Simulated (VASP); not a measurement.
## PbS (Galena): energy above the lowest point against volume scale, fitted and tested on a withheld row

The database entry behind the starting cell differs from later determinations by our own check (about 0.1 % short), so it need not match the best structure at ambient conditions.

System: PbS (Galena), 1 Pb and 1 S in the cell, space group Fm-3m. From the study “A VASP study of PbS (Galena) (r2SCAN + rVV10): structure first, properties next”.

Method: r2SCAN with rVV10; plane waves and PAW (Pb_d, S) (VASP 6.6.1). Settings shared by all rows: PAW datasets (Pb_d, S), PAW release PBE 64, 7×7×7 k-mesh, ENCUT 400 eV, ISMEAR 0, SIGMA 0.05 eV. Spin-orbit coupling is left out, and with elements this heavy it would split and shift bands near the edges, and it can change the kind of a small gap. No search among competing phases was made, and a listed structure need not be the one stable at ambient conditions. All values are for a static lattice at zero temperature.

Results; the value marked ? is withheld:

```csv
volume scale,energy above the lowest point (meV/atom)
0.94,20.57
0.96,?
0.98,2.27
1,0.00
1.02,1.65
1.04,6.88
1.06,15.35
```

Q: What energy above the lowest point should the row at volume scale = 0.96 hold? Fit a suitable law to the other rows.

**Law.** Energy against volume follows the Birch–Murnaghan form, which is a polynomial in the Eulerian strain: third order, a cubic in t = (V/1)^(−2/3) − 1. In symbols, E = c0 + c1 t + c2 t² + c3 t³, with energy above the lowest point in meV/atom.

**Fit.** Least squares on 6 rows gives c0 = -0.015892, c1 = 18.4442, c2 = 11114.8 and c3 = 1281.93.

```csv
volume scale,t,computed,fit,computed − fit
0.94,0.042113,20.57,20.569,0.001
0.98,0.01356,2.27,2.281,-0.011
1,0,0.00,-0.016,0.016
1.02,-0.013115,1.65,1.651,-0.001
1.04,-0.025808,6.88,6.889,-0.009
1.06,-0.038101,15.35,15.346,0.004
```

The slope vanishes at t = -8.30e-4, so the minimum lies at V = 1 × (1 + t)^(−3/2) = 1.001.

**Prediction.** At volume scale = 0.96, t = 0.027588, so the law predicts 8.980 meV/atom. The computed value is 8.98 meV/atom, within one unit of its last digit of the prediction. The row lies between fitted rows, so this is an interpolation. The miss is of the size of the rounding of the printed values.

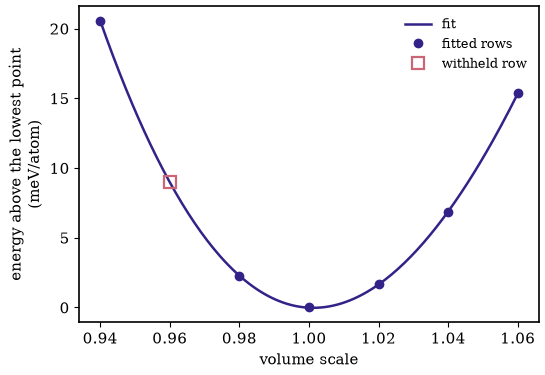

The rows, the fitted law and the withheld row.

Measured cost of this study's runs, whether or not they are used above (VASP, SCF, r2SCAN+rVV10, PbS, 2 atoms, k-mesh 7×7×7, cutoff 400 eV): 7 runs, 57 to 81 s each, on 2 MPI ranks of AMD EPYC 7R43 (Zen 3), shared host.

[Lines on the potential files, build, host, timing and source positions are cut from VASP's logs without a mark.]

[Logs are printed without paths, hosts, clocks, repeated set-up lines and the standing remarks that a program may print on its own settings, such as how far it seeks lower states.]

[Hosts, paths, dates, database ids (printed as entryN), source tags and the programs' standing remarks are cut or masked in the printed files.]

[A measured line is paired with the nearest computed mode of its activity, which favours agreement.]

[In band tables of VASP the shares of atoms and orbitals are scaled to a sum of 1 inside the atoms' spheres.]
